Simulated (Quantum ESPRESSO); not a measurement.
# Collinear magnetic orders of CrCoO4 with Quantum ESPRESSO

Wanted: the moments of CrCoO4 and the energy of each order that was tried.

Main program and level: Quantum ESPRESSO 7.5; PBEsol; plane waves with GBRV 1.5 PBEsol potentials, no spin-orbit coupling.

## Step 1: Set-up

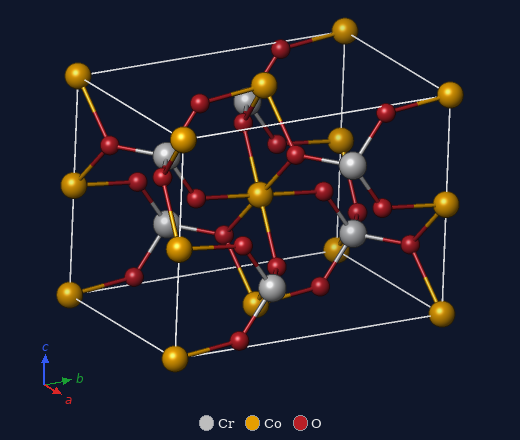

The starting structure, seen slightly off an axis (chromium light grey, cobalt orange, oxygen red). This picture shows the conventional cell, with its axes. Some periodic images of atoms are drawn too.

Coordinates:

```cif
data_structure
_symmetry_space_group_name_H-M 'P 1'
_symmetry_Int_Tables_number 1
_cell_length_a 4.9884
_cell_length_b 4.9884
_cell_length_c 6.2340
_cell_angle_alpha 90.000
_cell_angle_beta 90.000
_cell_angle_gamma 112.760
_cell_volume 143.05
loop_
_atom_site_label
_atom_site_type_symbol
_atom_site_fract_x
_atom_site_fract_y
_atom_site_fract_z
_atom_site_occupancy
Cr1 Cr 0.64300 0.35700 0.25000 1
Cr2 Cr 0.35700 0.64300 0.75000 1
Co3 Co 0.00000 0.00000 0.00000 1
Co4 Co 0.00000 0.00000 0.50000 1
O5 O 0.76000 0.24000 0.03300 1
O6 O 0.24000 0.76000 0.53300 1
O7 O 0.24000 0.76000 0.96700 1
O8 O 0.76000 0.24000 0.46700 1
O9 O 0.77800 0.72200 0.25000 1
O10 O 0.22200 0.27800 0.75000 1
O11 O 0.72200 0.77800 0.75000 1
O12 O 0.27800 0.22200 0.25000 1
```

The cell comes from the Crystallography Open Database.

## Step 2: Start 1: ferro ++++

The signs are those of the starting moments on the seeded atoms, the atoms that are given a moment.

pw.in

```
&CONTROL
  calculation = 'scf'
  prefix = 'pwscf'
  outdir = './tmp'
  pseudo_dir = './pseudo'
  disk_io = 'nowf'
/
&SYSTEM
  ibrav = 0
  nat = 12
  ntyp = 3
  ecutwfc = 40
  ecutrho = 280
  nbnd = 77
  occupations = 'smearing'
  smearing = 'fd'
  degauss = 0.00367493
  nspin = 2
  starting_magnetization(1) = 0.2143
  starting_magnetization(2) = 0.1765
  starting_magnetization(3) = 0
/
&ELECTRONS
  conv_thr = 2.4d-08
  electron_maxstep = 150
  mixing_beta = 0.3
/
ATOMIC_SPECIES
Cr     51.9961 cr_pbesol_v1.5.uspp.F.UPF
Co     58.9332 co_pbesol_v1.2.uspp.F.UPF
O      15.9990 o_pbesol_v1.2.uspp.F.UPF
CELL_PARAMETERS angstrom
   2.7620000000   -4.1540000000    0.0000000000
   2.7620000000    4.1540000000    0.0000000000
   0.0000000000    0.0000000000    6.2340000000
ATOMIC_POSITIONS crystal
Cr      0.6430000000    0.3570000000    0.2500000000
Cr      0.3570000000    0.6430000000    0.7500000000
Co      0.0000000000    0.0000000000    0.0000000000
Co      0.0000000000    0.0000000000    0.5000000000
O       0.7600000000    0.2400000000    0.0330000000
O       0.2400000000    0.7600000000    0.5330000000
O       0.2400000000    0.7600000000    0.9670000000
O       0.7600000000    0.2400000000    0.4670000000
O       0.7780000000    0.7220000000    0.2500000000
O       0.2220000000    0.2780000000    0.7500000000
O       0.7220000000    0.7780000000    0.7500000000
O       0.2780000000    0.2220000000    0.2500000000
K_POINTS automatic
4 4 4 0 0 0
```

The run is started by

```bash
$ OMP_NUM_THREADS=1 mpirun -n 4 pw.x -nk 4 -in pw.in > pw.out
```

Log:

```text
Program PWSCF v.7.5 starts

     Message from routine setup:
     using ibrav=0 with symmetry is DISCOURAGED, use correct ibrav instead

     K-points division:     npool     =       4
     Subspace diagonalization in iterative solution of the eigenvalue problem:

     G-vector sticks info
     --------------------
     sticks:   dense  smooth     PW     G-vecs:    dense   smooth      PW
     Sum        1827    1035    323                76365    32977    5553

     Using Slab Decomposition

     bravais-lattice index     =            0
     lattice parameter (alat)  =       9.4268  a.u.
     unit-cell volume          =     965.3472 (a.u.)^3
     number of atoms/cell      =           12
     number of atomic types    =            3
     number of electrons       =       110.00
     number of Kohn-Sham states=           77
     kinetic-energy cutoff     =      40.0000  Ry
     charge density cutoff     =     280.0000  Ry
     scf convergence threshold =      2.4E-08
     mixing beta               =       0.3000
     number of iterations used =            8  plain     mixing
     Exchange-correlation= SLA  PW   PSX  PSC
                           (   1   4  10   8   0   0   0)

     celldm(1)=   9.426753  celldm(2)=   0.000000  celldm(3)=   0.000000
     celldm(4)=   0.000000  celldm(5)=   0.000000  celldm(6)=   0.000000

     crystal axes: (cart. coord. in units of alat)
               a(1) = (   0.553682  -0.832728   0.000000 )
               a(2) = (   0.553682   0.832728   0.000000 )
               a(3) = (   0.000000   0.000000   1.249694 )

     reciprocal axes: (cart. coord. in units 2 pi/alat)
               b(1) = (  0.903045 -0.600436  0.000000 )
               b(2) = (  0.903045  0.600436 -0.000000 )
               b(3) = ( -0.000000  0.000000  0.800196 )

     PseudoPot. # 1 for Cr read from file:
     cr_pbesol_v1.5.uspp.F.UPF
     Pseudo is Ultrasoft + core correction, Zval = 14.0
     Generated by new atomic code, or converted to UPF format
     Using radial grid of  857 points,  6 beta functions with:
                l(1) =   0
                l(2) =   0
                l(3) =   1
                l(4) =   1
                l(5) =   2
                l(6) =   2
     Q(r) pseudized with  8 coefficients,  rinner =    0.950   0.950   0.950
                                                       0.950   0.950

     PseudoPot. # 2 for Co read from file:
     co_pbesol_v1.2.uspp.F.UPF
     Pseudo is Ultrasoft + core correction, Zval = 17.0
     Generated by new atomic code, or converted to UPF format
     Using radial grid of  863 points,  6 beta functions with:
                l(1) =   0
                l(2) =   0
                l(3) =   1
                l(4) =   1
                l(5) =   2
                l(6) =   2
     Q(r) pseudized with  8 coefficients,  rinner =    1.200   1.200   1.200
                                                       1.200   1.200

     PseudoPot. # 3 for O  read from file:
     o_pbesol_v1.2.uspp.F.UPF
     Pseudo is Ultrasoft + core correction, Zval =  6.0
     Generated by new atomic code, or converted to UPF format
     Using radial grid of  737 points,  5 beta functions with:
                l(1) =   0
                l(2) =   0
                l(3) =   1
                l(4) =   1
                l(5) =   2
     Q(r) pseudized with  8 coefficients,  rinner =    0.900   0.900   0.900
                                                       0.900   0.900

     atomic species   valence    mass     pseudopotential
     Cr               14.00    51.99610     Cr( 1.00)
     Co               17.00    58.93320     Co( 1.00)
     O                 6.00    15.99900     O ( 1.00)

     Starting magnetic structure
     atomic species   magnetization
     Cr              0.214
     Co              0.176
     O               0.000

      8 Sym. Ops., with inversion, found ( 4 have fractional translation)

   Cartesian axes

     site n.     atom                  positions (alat units)
         1        Cr     tau(   1) = (   0.5536820  -0.2381603   0.3124234  )
         2        Cr     tau(   2) = (   0.5536820   0.2381603   0.9372702  )
         3        Co     tau(   3) = (   0.0000000   0.0000000   0.0000000  )
         4        Co     tau(   4) = (   0.0000000   0.0000000   0.6248468  )
         5        O      tau(   5) = (   0.5536820  -0.4330186   0.0412399  )
         6        O      tau(   6) = (   0.5536820   0.4330186   0.6660867  )
         7        O      tau(   7) = (   0.5536820   0.4330186   1.2084538  )
         8        O      tau(   8) = (   0.5536820  -0.4330186   0.5836069  )
         9        O      tau(   9) = (   0.8305231  -0.0466328   0.3124234  )
        10        O      tau(  10) = (   0.2768410   0.0466328   0.9372702  )
        11        O      tau(  11) = (   0.8305231   0.0466328   0.9372702  )
        12        O      tau(  12) = (   0.2768410  -0.0466328   0.3124234  )

     number of k points=    21  Fermi-Dirac smearing, width (Ry)=  0.0037
                       cart. coord. in units 2pi/alat
        k(    1) = (   0.0000000   0.0000000   0.0000000), wk =   0.0156250
        k(    2) = (   0.0000000   0.0000000   0.2000490), wk =   0.0312500
        k(    3) = (   0.0000000   0.0000000  -0.4000981), wk =   0.0156250
        k(    4) = (   0.2257613   0.1501090   0.0000000), wk =   0.0625000
        k(    5) = (   0.2257613   0.1501090   0.2000490), wk =   0.1250000
        [... 16 further k-points ...]

     Dense  grid:    76365 G-vectors     FFT dimensions: (  54,  54,  64)

     Smooth grid:    32977 G-vectors     FFT dimensions: (  40,  40,  48)

     Check: negative core charge=   -0.000018
     Generating pointlists ...
     new r_m :   0.1377 (alat units)  1.2985 (a.u.) for type    1
     new r_m :   0.1658 (alat units)  1.5625 (a.u.) for type    2
     new r_m :   0.1377 (alat units)  1.2985 (a.u.) for type    3

     Initial potential from superposition of free atoms

     starting charge     105.9999, renormalised to     110.0000

     negative rho (up, down):  8.728E-04 5.546E-04
     Starting wfcs are   78 randomized atomic wfcs

     Self-consistent Calculation

     iteration #  1     ecut=    40.00 Ry     beta= 0.30
     Davidson diagonalization with overlap
     ethr =  1.00E-02,  avg # of iterations =  5.5

     negative rho (up, down):  0.000E+00 1.331E-03

     total energy              =   -1179.53526864 Ry
     estimated scf accuracy    <      61.34514300 Ry

     total magnetization       =     9.20 Bohr mag/cell
     absolute magnetization    =     9.21 Bohr mag/cell

     iteration #  2     ecut=    40.00 Ry     beta= 0.30
     Davidson diagonalization with overlap
     ethr =  1.00E-02,  avg # of iterations =  3.0

     negative rho (up, down):  1.915E-04 2.293E-03

     total energy              =   -1205.70765176 Ry
     estimated scf accuracy    <      89.99887622 Ry

     total magnetization       =     1.29 Bohr mag/cell
     absolute magnetization    =     1.51 Bohr mag/cell

     iteration #  3     ecut=    40.00 Ry     beta= 0.30
     Davidson diagonalization with overlap
     ethr =  1.00E-02,  avg # of iterations =  2.9

     negative rho (up, down):  3.522E-04 2.661E-03

     total energy              =   -1205.27148458 Ry
     estimated scf accuracy    <      31.11142388 Ry

     total magnetization       =     1.32 Bohr mag/cell
     absolute magnetization    =     1.61 Bohr mag/cell

     [... further iterations left out ...]

     iteration # 57     ecut=    40.00 Ry     beta= 0.30
     Davidson diagonalization with overlap
     ethr =  7.30E-10,  avg # of iterations =  2.0

     negative rho (up, down):  1.723E-03 1.715E-03

     total energy              =   -1205.16822350 Ry
     estimated scf accuracy    <       0.00000053 Ry

     total magnetization       =    -0.00 Bohr mag/cell
     absolute magnetization    =     0.02 Bohr mag/cell

     iteration # 58     ecut=    40.00 Ry     beta= 0.30
     Davidson diagonalization with overlap
     ethr =  4.84E-10,  avg # of iterations =  2.0

     negative rho (up, down):  1.720E-03 1.717E-03

     total energy              =   -1205.16822428 Ry
     estimated scf accuracy    <       0.00000010 Ry

     total magnetization       =    -0.00 Bohr mag/cell
     absolute magnetization    =     0.01 Bohr mag/cell

     iteration # 59     ecut=    40.00 Ry     beta= 0.30
     Davidson diagonalization with overlap
     ethr =  8.99E-11,  avg # of iterations =  2.0

     negative rho (up, down):  1.719E-03 1.718E-03

     total energy              =   -1205.16822445 Ry
     estimated scf accuracy    <       0.00000003 Ry

     total magnetization       =    -0.00 Bohr mag/cell
     absolute magnetization    =     0.00 Bohr mag/cell

     iteration # 60     ecut=    40.00 Ry     beta= 0.30
     Davidson diagonalization with overlap
     ethr =  2.62E-11,  avg # of iterations =  2.0

     negative rho (up, down):  1.719E-03 1.719E-03

     Magnetic moment per site  (integrated on atomic sphere of radius R)
     atom   1 (R=0.138)  charge=  9.7973  magn= -0.0001
     atom   2 (R=0.138)  charge=  9.7973  magn= -0.0001
     atom   3 (R=0.166)  charge= 14.3067  magn=  0.0004
     atom   4 (R=0.166)  charge= 14.3067  magn=  0.0004
     atom   5 (R=0.138)  charge=  4.5245  magn=  0.0000
     atom   6 (R=0.138)  charge=  4.5245  magn=  0.0000
     atom   7 (R=0.138)  charge=  4.5245  magn=  0.0000
     atom   8 (R=0.138)  charge=  4.5245  magn=  0.0000
     atom   9 (R=0.138)  charge=  4.5520  magn=  0.0001
     atom  10 (R=0.138)  charge=  4.5520  magn=  0.0001
     atom  11 (R=0.138)  charge=  4.5520  magn=  0.0001
     atom  12 (R=0.138)  charge=  4.5520  magn=  0.0001

     End of self-consistent calculation

     [... lines left out ...]
     the Fermi energy is     7.0735 ev

!    total energy              =   -1205.16822448 Ry
     estimated scf accuracy    <       0.00000002 Ry
     smearing contrib. (-TS)   =      -0.00617563 Ry
     internal energy E=F+TS    =   -1205.16204886 Ry

     The total energy is F=E-TS. E is the sum of the following terms:
     one-electron contribution =    -828.84910887 Ry
     hartree contribution      =     456.04041023 Ry
     xc contribution           =    -165.20630978 Ry
     ewald contribution        =    -667.14704044 Ry

     total magnetization       =     0.00 Bohr mag/cell
     absolute magnetization    =     0.00 Bohr mag/cell

     convergence has been achieved in  60 iterations

=------------------------------------------------------------------------------=
   JOB DONE.
=------------------------------------------------------------------------------=
```

Wall time 7.1 min (4 MPI ranks of Arm Neoverse V1, shared host); peak memory 0.97 GiB; 28 min of CPU time.

Spin moment in the atom's sphere by atom:

```tsv
atom	spin moment in the atom's sphere (μB)
Cr1	-0.0001
Cr2	-0.0001
Co3	0.0004
Co4	0.0004
O5	0.0000
O6	0.0000
O7	0.0000
O8	0.0000
O9	0.0001
O10	0.0001
O11	0.0001
O12	0.0001
```

Numbers from this step:

```yaml
smearing_term_ts: 0.08402 eV
magnetization: 0 μB
absolute_magnetization: 0 μB
final_state: non-magnetic
```

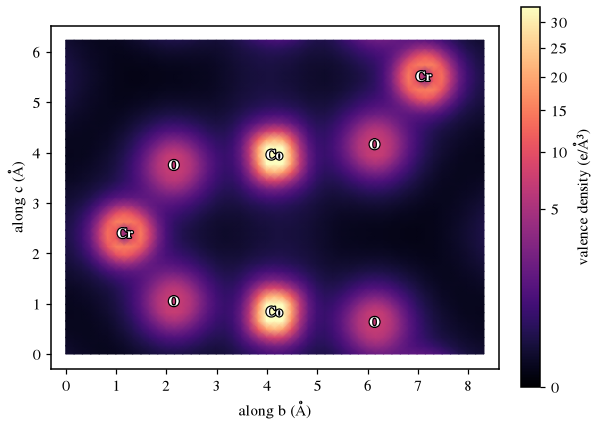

Valence density in the bc plane of the conventional cell at fractional x = 0.000, with atoms of Cr and Co and O within 0.2 Å of it. It is the smooth field of the valence electrons, not physical close to the nuclei. The map starts off the cell's origin, so that atoms lie inside it. The colour scale is stretched toward low values.

(Continued in part 2 of 2.)

[Logs and program files are shortened in this print: banners, set-up blocks, solver, clock and traceback lines can be left out without a mark of their own.]

[Logs are printed without paths, hosts, clocks, repeated set-up lines and the standing remarks that a program may print on its own settings, such as how far it seeks lower states.]

[Hosts, paths, dates, database ids (printed as entryN), source tags and the programs' standing remarks are cut or masked in the printed files.]

[Where a cell is said to come from a database of computed structures, the database is the Materials Project.]
